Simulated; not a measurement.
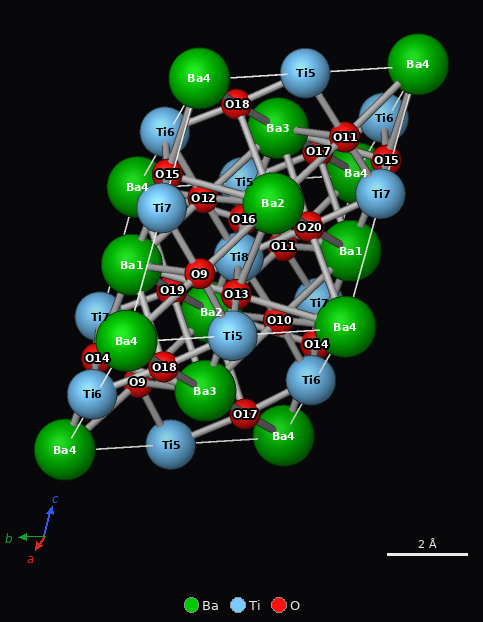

*The structure as given in the input (ball-and-stick view of the cell of the calculation, seen at an oblique angle; atoms are numbered from 1 in the order of the input).*

BaTiO$_{3}$: geometry relaxation (part 1 of 3)

BaTiO$_{3}$ (20 atoms in the cell), computed with DFT PBEsol+U, scalar-relativistic, plane waves, PAW, Ueff = 4 eV on Ti d, no spin polarisation.

The structure derives from a Materials Project entry. It belongs to a series of runs on one base structure; here: the perfect supercell shaken and relaxed. Figures and captions count atoms from 1; the log counts them from 0 in places.

The input:
```yaml
crystal:
  lattice:
    - [3.9775909009, 5.6341754902, 0.0]
    - [3.9775909009, -5.6341754902, 0.0]
    - [-3.9775909009, 0.0, -5.636989949]
  atoms:
    - { symbol: Ba, position: [0.4997475063, -0.0012259986, 0.503164615] }
    - { symbol: Ba, position: [-0.0061225269, 0.4938476078, 0.5000535392] }
    - { symbol: Ba, position: [0.4916918216, 0.4953311105, -0.0068749832] }
    - { symbol: Ba, position: [-0.0104437564, 0.0002574148, 0.0020288982] }
    - { symbol: Ti, position: [0.012768362, 0.5107447782, 0.0049829541] }
    - { symbol: Ti, position: [0.5100329921, 0.0150433689, 0.0146114551] }
    - { symbol: Ti, position: [0.0075749398, 0.0056158497, 0.5157654214] }
    - { symbol: Ti, position: [0.5135811145, 0.5093836614, 0.5108355405] }
    - { symbol: O, position: [-0.011222546, 0.7459865749, 0.2443378045] }
    - { symbol: O, position: [0.5017508121, 0.2450433911, 0.2541281576] }
    - { symbol: O, position: [-0.0008577599, 0.2467897282, 0.7423711527] }
    - { symbol: O, position: [0.5022990268, 0.7527679374, 0.7460955483] }
    - { symbol: O, position: [0.2536980526, 0.511257453, 0.2623366481] }
    - { symbol: O, position: [0.7457787756, 0.005364559, 0.248863372] }
    - { symbol: O, position: [0.2503913432, -0.0130726219, 0.7437407118] }
    - { symbol: O, position: [0.7483832423, 0.5015410472, 0.7523493598] }
    - { symbol: O, position: [0.7448139331, 0.2440380232, -0.004024641] }
    - { symbol: O, position: [0.2632792182, 0.7537367567, 0.0035000345] }
    - { symbol: O, position: [0.7528656744, 0.7433910854, 0.4968060648] }
    - { symbol: O, position: [0.2460820887, 0.2602605401, 0.503724034] }
basis:
  ecutwfc: 420
  xc_grid: 2
kpoints:
  mp_grid: { grid: [2, 2, 2], shift: [0.5, 0.5, 0.5] }
hamiltonian:
  xc: pbesol
  hubbard: { sites: [{ species: Ti, l: d, u_eff: 4.0 }] }
scf:
  occupations: { method: gaussian, width: 0.02 }
output:
  forces: true
  stress: false
  eigenvalues: true
relax:
  adjacent_minimum: "off"
  f_tol: 0.03
  max_steps: 25
```

Hardware: 8 threads of Arm Neoverse V1, 24 GiB of memory available, shared host.

Run as:
```bash
dft run input.yaml --threads 8 --pin off --max-ram 14336MiB --backend cpu --events-out ev --progress --plain --runs-dir out
```

Log:
```
Ba: projections on atomic orbitals take those of the free atom [Kr 4d10] 5s2 5p6 6s2, of charge +0.00 (hamiltonian.pseudopotentials.projection_atoms); the dataset's partial waves leave at most 9.7e-6 of an orbital's norm unspanned inside its sphere
Ti: projections on atomic orbitals take those of the free atom [Ne] 3s2 3p6 3d2 4s2, of charge +0.00 (hamiltonian.pseudopotentials.projection_atoms); the dataset's partial waves leave at most 4.1e-7 of an orbital's norm unspanned inside its sphere
O: projections on atomic orbitals take those of the free atom [He] 2s2 2p4, of charge +0.00 (hamiltonian.pseudopotentials.projection_atoms); the dataset's partial waves leave at most 1.9e-8 of an orbital's norm unspanned inside its sphere
Engine: dft, aarch64-unknown-linux-gnu
Pseudopotentials: kind: paw
Pseudopotential: Ba, paw, valence charge 10, recommended cutoff 420 eV (normal), Ba.paw
Pseudopotential: Ti, paw, valence charge 12, recommended cutoff 420 eV (normal), Ti.paw
Pseudopotential: O, paw, valence charge 6, recommended cutoff 420 eV (normal), O.paw
Functional definition: PBEsol
  exchange = pbesol_x
  correlation = pbesol_c
Crystal: 20 atoms, lattice volume = 252.655 Å³
Basis set: ecut = 420 eV, 4921 PW (Γ), exchange–correlation on 96×96×96 points (8 copies of the dense FFT grid, shifted against one another)
Bands: 100, of which v1, the nominal top of the filled ones, is band 80 counted from 1 (79 counted from 0)
Symmetry: 1 space group operations
Space group: P1 (ITA 1), of the structure as read, at distance tolerance 6.3e-5 Å
k-points: 4 of 8 (time reversal used)
Non-local potential: Ba, projectors of the file, l = 0: 3, l = 1: 2, l = 2: 2, l = 3: 2
Non-local potential: Ti, projectors of the file, l = 0: 3, l = 1: 2, l = 2: 3, l = 3: 1
Non-local potential: O, projectors of the file, l = 0: 2, l = 1: 2, l = 2: 1
PAW form: soft (Blöchl's): semilocal exchange-correlation on the pseudo side does not see the compensation charge
PAW frozen core: Ba, regenerated for the run's functional, and the local potential with it (the file was generated under x = pbe(κ = 0.804, μ = 0.2195149727645171), c = pbe(β = 0.06672455060314922))
PAW frozen core: Ti, regenerated for the run's functional, and the local potential with it (the file was generated under x = pbe(κ = 0.804, μ = 0.2195149727645171), c = pbe(β = 0.06672455060314922))
PAW frozen core: O, regenerated for the run's functional, and the local potential with it (the file was generated under x = pbe(κ = 0.804, μ = 0.2195149727645171), c = pbe(β = 0.06672455060314922))
PAW one-centre angular grid: Ba, 194 points (default); XC on 64 Gauss nodes
PAW one-centre angular grid: Ti, 590 points (default); XC on 64 Gauss nodes
PAW one-centre angular grid: O, 110 points (default); XC on 64 Gauss nodes
Initial density: superposition of atomic densities (chi_scale 0.1, normalization cell, long waves of neutral atoms under a Hubbard term (reshape's long-wave potential 0.01 eV rms, cloud 2.81 Å wide))
Initial wavefunctions: pseudopotential atomic-orbital guess
Functional: x = pbesol(κ = 0.804, μ = 0.12345679012345678), c = pbesol(β = 0.046)
SCF iter   1: F=—  HF=-40098.799938 eV  |F-HF|=—  |Δ(HF+E_count)|=         —  Δρ=6.26e-2  dr2=1.36e1  ethr=3.10e-3  ⟨swp⟩=6.5  Hψ=1722  notcnv=0  defer=5
preconditioner: auto → Resta (q_TF=auto, 2.528 Å⁻¹)  ε∞=5.5  [insulator: Δε(μ)=3.483 eV  Ē_g=12.106 eV  σ=0.020 eV  W_gap=1.00  n_scr=78 (ndim 8)  ℏωp=25.6 eV  f_vac=0.000  D(μ)=0.00/eV (n_scr^D=0)  ε∞_Penn≈5.5]
SCF iter   2: F=—  HF=-40095.906829 eV  |F-HF|=—  |Δ(HF+E_count)|=    2.89e0  Δρ=3.00e-2  dr2=2.46e0  ethr=3.10e-3  ⟨swp⟩=3.0  Hψ=828  notcnv=0  defer=56
SCF iter   3: F=—  HF=-40095.503509 eV  |F-HF|=—  |Δ(HF+E_count)|=   4.03e-1  Δρ=1.22e-2  dr2=4.52e-1  ethr=1.54e-3  ⟨swp⟩=3.0  Hψ=567  notcnv=0  defer=56
SCF iter   4: F=—  HF=-40095.466161 eV  |F-HF|=—  |Δ(HF+E_count)|=   3.73e-2  Δρ=7.45e-3  dr2=1.35e-1  ethr=2.83e-4  ⟨swp⟩=3.0  Hψ=648  notcnv=0  defer=56
SCF iter   5: F=—  HF=-40095.450448 eV  |F-HF|=—  |Δ(HF+E_count)|=   1.57e-2  Δρ=1.51e-3  dr2=5.59e-3  ethr=8.41e-5  ⟨swp⟩=3.0  Hψ=562  notcnv=0  defer=56
SCF iter   6: F=—  HF=-40095.451374 eV  |F-HF|=—  |Δ(HF+E_count)|=   9.25e-4  Δρ=1.13e-3  dr2=3.20e-3  ethr=3.49e-6  ⟨swp⟩=2.8  Hψ=697  notcnv=0  defer=56
SCF iter   7: F=—  HF=-40095.450935 eV  |F-HF|=—  |Δ(HF+E_count)|=   4.39e-4  Δρ=2.29e-4  dr2=1.21e-4  ethr=2.00e-6  ⟨swp⟩=2.0  Hψ=592  notcnv=0  defer=56
SCF iter   8: F=—  HF=-40095.450978 eV  |F-HF|=—  |Δ(HF+E_count)|=   4.29e-5  Δρ=1.23e-4  dr2=4.19e-5  ethr=7.59e-8  ⟨swp⟩=2.0  Hψ=663  notcnv=0  defer=56
SCF iter   9: F=-40095.450968 eV  HF=-40095.450974 eV  |F-HF|=6.29e-6  |Δ(HF+E_count)|=   4.03e-6  Δρ=5.28e-5  dr2=8.03e-6  ethr=1.41e-8  ⟨swp⟩=14.2  Hψ=2164  notcnv=0
SCF 1 converged in 9 iterations: F = -40095.450968 eV  dr2 = 8.03e-6
  greatest PAW one-centre occupation: 0.999 electrons in one spin orbital (limit 2), on the Ti atom at site 5 (counted from 0), in its partial waves of l = 0
relax step   1: F+E_penalty+E_count = -40095.45096760 eV  Δ(F+E_penalty+E_count) = +0.000e0 eV  max|allowed force component| = 1.499e0 eV/Å  Δτ_max = 0.0000 Å  (9 SCF iters, dr2 threshold 2.25e-5 eV, accepted)
Initial density: handed on by an earlier stage of this run
Initial wavefunctions: those handed on with the density
iter 1 solved again at ethr=6.22e-4 eV; its pass at ethr=3.10e-3 eV (dr2=9.96e-1 eV) is discarded
SCF iter   1: F=—  HF=-40095.848321 eV  |F-HF|=—  |Δ(HF+E_count)|=         —  Δρ=1.39e-2  dr2=1.01e0  ethr=6.22e-4  ⟨swp⟩=1.0  Hψ=1500  notcnv=0  defer=44
preconditioner: auto → Resta (q_TF=auto, 2.528 Å⁻¹)  ε∞=5.9  [insulator: Δε(μ)=2.288 eV  Ē_g=11.990 eV  σ=0.020 eV  W_gap=1.00  n_scr=78 (ndim 8)  ℏωp=26.4 eV  f_vac=0.000  D(μ)=0.00/eV (n_scr^D=0)  ε∞_Penn≈5.9]
SCF iter   2: F=—  HF=-40095.647469 eV  |F-HF|=—  |Δ(HF+E_count)|=   2.01e-1  Δρ=7.38e-3  dr2=2.20e-1  ethr=6.22e-4  ⟨swp⟩=2.0  Hψ=545  notcnv=0  defer=44
SCF iter   3: F=—  HF=-40095.591100 eV  |F-HF|=—  |Δ(HF+E_count)|=   5.64e-2  Δρ=4.18e-3  dr2=8.39e-2  ethr=1.38e-4  ⟨swp⟩=2.0  Hψ=683  notcnv=0  defer=53
SCF iter   4: F=—  HF=-40095.571286 eV  |F-HF|=—  |Δ(HF+E_count)|=   1.98e-2  Δρ=1.13e-3  dr2=3.16e-3  ethr=5.24e-5  ⟨swp⟩=2.0  Hψ=570  notcnv=0  defer=53
SCF iter   5: F=—  HF=-40095.571171 eV  |F-HF|=—  |Δ(HF+E_count)|=   1.15e-4  Δρ=6.73e-4  dr2=1.01e-3  ethr=1.97e-6  ⟨swp⟩=2.0  Hψ=628  notcnv=0  defer=53
SCF iter   6: F=—  HF=-40095.571152 eV  |F-HF|=—  |Δ(HF+E_count)|=   1.84e-5  Δρ=2.03e-4  dr2=8.57e-5  ethr=6.25e-8  ⟨swp⟩=10.8  Hψ=2182  notcnv=0
SCF iter   7: F=-40095.571173 eV  HF=-40095.571169 eV  |F-HF|=3.88e-6  |Δ(HF+E_count)|=   1.69e-5  Δρ=7.79e-5  dr2=1.07e-5  ethr=5.35e-8  ⟨swp⟩=6.0  Hψ=1555  notcnv=0
SCF 2 converged in 7 iterations: F = -40095.571173 eV  dr2 = 1.07e-5
relax step   2: F+E_penalty+E_count = -40095.57117311 eV  Δ(F+E_penalty+E_count) = -1.202e-1 eV  max|allowed force component| = 1.133e0 eV/Å  Δτ_max = 0.1982 Å  (7 SCF iters, dr2 threshold 1.00e-4 eV, accepted)
SCF iter   1: F=—  HF=-40096.051533 eV  |F-HF|=—  |Δ(HF+E_count)|=         —  Δρ=1.09e-2  dr2=7.26e-1  ethr=2.76e-3  ⟨swp⟩=4.8  Hψ=959  notcnv=0  defer=7
preconditioner: auto → Resta (q_TF=auto, 2.528 Å⁻¹)  ε∞=5.9  [insulator: Δε(μ)=2.431 eV  Ē_g=11.999 eV  σ=0.020 eV  W_gap=1.00  n_scr=78 (ndim 8)  ℏωp=26.4 eV  f_vac=0.000  D(μ)=0.00/eV (n_scr^D=0)  ε∞_Penn≈5.9]
SCF iter   2: F=—  HF=-40095.910443 eV  |F-HF|=—  |Δ(HF+E_count)|=   1.41e-1  Δρ=6.06e-3  dr2=1.55e-1  ethr=4.54e-4  ⟨swp⟩=2.0  Hψ=512  notcnv=0  defer=53
SCF iter   3: F=—  HF=-40095.870311 eV  |F-HF|=—  |Δ(HF+E_count)|=   4.01e-2  Δρ=3.03e-3  dr2=5.70e-2  ethr=9.69e-5  ⟨swp⟩=2.0  Hψ=570  notcnv=0  defer=53
SCF iter   4: F=—  HF=-40095.856015 eV  |F-HF|=—  |Δ(HF+E_count)|=   1.43e-2  Δρ=9.09e-4  dr2=2.07e-3  ethr=3.56e-5  ⟨swp⟩=2.0  Hψ=610  notcnv=0  defer=53
SCF iter   5: F=—  HF=-40095.855975 eV  |F-HF|=—  |Δ(HF+E_count)|=   4.00e-5  Δρ=6.18e-4  dr2=8.41e-4  ethr=1.30e-6  ⟨swp⟩=2.0  Hψ=567  notcnv=0  defer=53
SCF iter   6: F=—  HF=-40095.855897 eV  |F-HF|=—  |Δ(HF+E_count)|=   7.80e-5  Δρ=1.42e-4  dr2=3.73e-5  ethr=5.02e-8  ⟨swp⟩=10.5  Hψ=2023  notcnv=0
SCF iter   7: F=-40095.855915 eV  HF=-40095.855916 eV  |F-HF|=9.72e-7  |Δ(HF+E_count)|=   1.97e-5  Δρ=5.64e-5  dr2=6.46e-6  ethr=2.33e-8  ⟨swp⟩=6.0  Hψ=1348  notcnv=0
SCF 3 converged in 7 iterations: F = -40095.855915 eV  dr2 = 6.46e-6
relax step   3: F+E_penalty+E_count = -40095.85591548 eV  Δ(F+E_penalty+E_count) = -2.847e-1 eV  max|allowed force component| = 3.483e-2 eV/Å  Δτ_max = 0.1468 Å  (7 SCF iters, dr2 threshold 8.03e-5 eV, accepted)
iter 1 solved again at ethr=4.04e-9 eV; its pass at ethr=3.10e-3 eV (dr2=6.47e-6 eV) is discarded
SCF iter   1: F=—  HF=-40095.855916 eV  |F-HF|=—  |Δ(HF+E_count)|=         —  Δρ=5.64e-5  dr2=6.48e-6  ethr=4.04e-9  ⟨swp⟩=1.0  Hψ=952  notcnv=0
preconditioner: auto → Resta (q_TF=auto, 2.528 Å⁻¹)  ε∞=5.8  [insulator: Δε(μ)=2.505 eV  Ē_g=12.026 eV  σ=0.020 eV  W_gap=1.00  n_scr=78 (ndim 8)  ℏωp=26.4 eV  f_vac=0.000  D(μ)=0.00/eV (n_scr^D=0)  ε∞_Penn≈5.8]
SCF iter   2: F=—  HF=-40095.855917 eV  |F-HF|=—  |Δ(HF+E_count)|=   1.01e-6  Δρ=2.89e-5  dr2=1.60e-6  ethr=4.04e-9  ⟨swp⟩=2.0  Hψ=510  notcnv=0
SCF iter   3: F=—  HF=-40095.855918 eV  |F-HF|=—  |Δ(HF+E_count)|=   6.08e-7  Δρ=1.68e-5  dr2=5.73e-7  ethr=9.97e-10  ⟨swp⟩=2.0  Hψ=490  notcnv=0
SCF iter   4: F=—  HF=-40095.855919 eV  |F-HF|=—  |Δ(HF+E_count)|=   5.68e-7  Δρ=7.69e-6  dr2=1.51e-7  ethr=3.58e-10  ⟨swp⟩=2.0  Hψ=530  notcnv=0
SCF iter   5: F=-40095.855919 eV  HF=-40095.855919 eV  |F-HF|=1.03e-9  |Δ(HF+E_count)|=   5.63e-8  Δρ=1.59e-6  dr2=9.42e-9  ethr=6.25e-11  ⟨swp⟩=5.8  Hψ=1480  notcnv=0
SCF 4 converged in 5 iterations: F = -40095.855919 eV  dr2 = 9.42e-9
relax step   4: F+E_penalty+E_count = -40095.85591869 eV  Δ(F+E_penalty+E_count) = -3.217e-6 eV  max|allowed force component| = 3.536e-2 eV/Å  Δτ_max = 0.0000 Å  (5 SCF iters, accepted)
SCF iter   1: F=—  HF=-40095.857560 eV  |F-HF|=—  |Δ(HF+E_count)|=         —  Δρ=1.34e-3  dr2=3.45e-3  ethr=4.72e-5  ⟨swp⟩=2.2  Hψ=743  notcnv=0  defer=53
preconditioner: auto → Resta (q_TF=auto, 2.528 Å⁻¹)  ε∞=5.8  [insulator: Δε(μ)=2.482 eV  Ē_g=12.017 eV  σ=0.020 eV  W_gap=1.00  n_scr=78 (ndim 8)  ℏωp=26.4 eV  f_vac=0.000  D(μ)=0.00/eV (n_scr^D=0)  ε∞_Penn≈5.8]
SCF iter   2: F=—  HF=-40095.856852 eV  |F-HF|=—  |Δ(HF+E_count)|=   7.08e-4  Δρ=6.86e-4  dr2=7.77e-4  ethr=2.16e-6  ⟨swp⟩=2.8  Hψ=800  notcnv=0  defer=53
SCF iter   3: F=—  HF=-40095.856699 eV  |F-HF|=—  |Δ(HF+E_count)|=   1.53e-4  Δρ=3.49e-4  dr2=2.71e-4  ethr=4.86e-7  ⟨swp⟩=2.0  Hψ=578  notcnv=0  defer=53
SCF iter   4: F=—  HF=-40095.856645 eV  |F-HF|=—  |Δ(HF+E_count)|=   5.41e-5  Δρ=7.53e-5  dr2=1.19e-5  ethr=1.69e-7  ⟨swp⟩=2.0  Hψ=485  notcnv=0  defer=53
SCF iter   5: F=—  HF=-40095.856413 eV  |F-HF|=—  |Δ(HF+E_count)|=   2.31e-4  Δρ=2.68e-5  dr2=1.43e-6  ethr=7.46e-9  ⟨swp⟩=2.0  Hψ=489  notcnv=0  defer=53
SCF iter   6: F=—  HF=-40095.856413 eV  |F-HF|=—  |Δ(HF+E_count)|=   2.75e-9  Δρ=1.32e-5  dr2=4.54e-7  ethr=8.91e-10  ⟨swp⟩=2.0  Hψ=662  notcnv=0  defer=53
SCF iter   7: F=-40095.856413 eV  HF=-40095.856413 eV  |F-HF|=4.86e-9  |Δ(HF+E_count)|=   4.21e-8  Δρ=3.84e-6  dr2=2.90e-8  ethr=6.25e-11  ⟨swp⟩=10.5  Hψ=1867  notcnv=0
SCF 5 converged in 7 iterations: F = -40095.856413 eV  dr2 = 2.90e-8
  greatest PAW one-centre occupation: 0.999 electrons in one spin orbital (limit 2), on the Ti atom at site 4 (counted from 0), in its partial waves of l = 0
relax step   5: F+E_penalty+E_count = -40095.85641343 eV  Δ(F+E_penalty+E_count) = -4.947e-4 eV  max|allowed force component| = 1.273e-2 eV/Å  Δτ_max = 0.0120 Å  (7 SCF iters, accepted)
SCF iter   1: F=—  HF=-40095.856867 eV  |F-HF|=—  |Δ(HF+E_count)|=         —  Δρ=4.20e-4  dr2=3.36e-4  ethr=2.08e-6  ⟨swp⟩=2.0  Hψ=823  notcnv=0  defer=53
preconditioner: auto → Resta (q_TF=auto, 2.528 Å⁻¹)  ε∞=5.8  [insulator: Δε(μ)=2.477 eV  Ē_g=12.007 eV  σ=0.020 eV  W_gap=1.00  n_scr=78 (ndim 8)  ℏωp=26.4 eV  f_vac=0.000  D(μ)=0.00/eV (n_scr^D=0)  ε∞_Penn≈5.8]
SCF iter   2: F=—  HF=-40095.856811 eV  |F-HF|=—  |Δ(HF+E_count)|=   5.63e-5  Δρ=2.16e-4  dr2=7.67e-5  ethr=2.10e-7  ⟨swp⟩=1.2  Hψ=537  notcnv=0  defer=53
SCF iter   3: F=—  HF=-40095.856550 eV  |F-HF|=—  |Δ(HF+E_count)|=   2.61e-4  Δρ=1.09e-4  dr2=2.57e-5  ethr=4.79e-8  ⟨swp⟩=2.0  Hψ=576  notcnv=0  defer=53
SCF iter   4: F=—  HF=-40095.856545 eV  |F-HF|=—  |Δ(HF+E_count)|=   4.96e-6  Δρ=2.31e-5  dr2=1.06e-6  ethr=1.61e-8  ⟨swp⟩=2.0  Hψ=505  notcnv=0  defer=53
SCF iter   5: F=-40095.856545 eV  HF=-40095.856545 eV  |F-HF|=1.33e-8  |Δ(HF+E_count)|=   4.56e-8  Δρ=6.73e-6  dr2=7.83e-8  ethr=6.25e-11  ⟨swp⟩=9.5  Hψ=1854  notcnv=0
SCF 6 converged in 5 iterations: F = -40095.856545 eV  dr2 = 7.83e-8
relax step   6: F+E_penalty+E_count = -40095.85654502 eV  Δ(F+E_penalty+E_count) = -1.316e-4 eV  max|allowed force component| = 1.302e-2 eV/Å  Δτ_max = 0.0040 Å  (5 SCF iters, accepted)
SCF iter   1: F=—  HF=-40095.856734 eV  |F-HF|=—  |Δ(HF+E_count)|=         —  Δρ=2.10e-4  dr2=1.25e-4  ethr=7.65e-7  ⟨swp⟩=2.0  Hψ=739  notcnv=0  defer=53
preconditioner: auto → Resta (q_TF=auto, 2.528 Å⁻¹)  ε∞=5.8  [insulator: Δε(μ)=2.485 eV  Ē_g=12.012 eV  σ=0.020 eV  W_gap=1.00  n_scr=78 (ndim 8)  ℏωp=26.4 eV  f_vac=0.000  D(μ)=0.00/eV (n_scr^D=0)  ε∞_Penn≈5.8]
SCF iter   2: F=—  HF=-40095.856718 eV  |F-HF|=—  |Δ(HF+E_count)|=   1.60e-5  Δρ=1.05e-4  dr2=2.10e-5  ethr=7.80e-8  ⟨swp⟩=2.0  Hψ=466  notcnv=0  defer=53
SCF iter   3: F=—  HF=-40095.856478 eV  |F-HF|=—  |Δ(HF+E_count)|=   2.40e-4  Δρ=5.20e-5  dr2=6.76e-6  ethr=1.31e-8  ⟨swp⟩=2.0  Hψ=621  notcnv=0  defer=53
SCF iter   4: F=—  HF=-40095.856477 eV  |F-HF|=—  |Δ(HF+E_count)|=   1.20e-6  Δρ=1.73e-5  dr2=7.82e-7  ethr=4.22e-9  ⟨swp⟩=2.0  Hψ=489  notcnv=0  defer=53
SCF iter   5: F=-40095.856477 eV  HF=-40095.856477 eV  |F-HF|=1.02e-8  |Δ(HF+E_count)|=   1.11e-7  Δρ=5.77e-6  dr2=6.66e-8  ethr=6.25e-11  ⟨swp⟩=8.5  Hψ=1758  notcnv=0
SCF 7 converged in 5 iterations: F = -40095.856477 eV  dr2 = 6.66e-8
relax step   7: F+E_penalty+E_count = -40095.85647705 eV  Δ(F+E_penalty+E_count) = +6.797e-5 eV  max|allowed force component| = 3.377e-2 eV/Å  Δτ_max = 0.0021 Å  (5 SCF iters, rejected (line search))
```

The PBEsol+U relaxation behind this (20 atoms in its input) took 32 s on 8 threads of Arm Neoverse V1. The machine was shared, so the time is rough. The program was a development build.
